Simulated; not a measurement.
# GdAl₃Pd₂: which moments are parallel?

GdAl₃Pd₂ (space group P6/mmm, No. 191). Collinear spins, PBEsol+U. Red arrows stand for moments up, blue ones for moments down; the arrows' direction in space is only a way to draw them. Other atoms are drawn small. Thin lines mark a cell that repeats in the calculation.

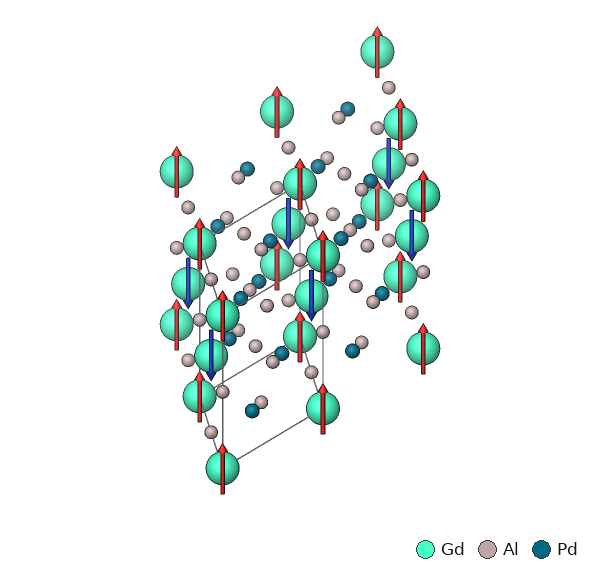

The Gd atoms carry 7.10 μB each, as the program attributes them to the atoms. Counted once each, as many moments point up as down, so the order is antiferromagnetic; the picture shows some atoms more than once. Seen from any one Gd atom, both Gd at 4.19 Å are antiparallel; of the 6 Gd at 5.39 Å, 2 are parallel and 4 antiparallel; of the 12 Gd at 6.83 Å, 8 are parallel and 4 antiparallel. One run doesn't tell whether another order has a lower energy.

Measured cost: 4.2 min on 4 threads of Arm Neoverse V1, shared host (SCF, PBEsol+U, spin-polarised, GdAl3Pd2, 12 atoms, k-mesh 10×5×10, cutoff 420 eV).
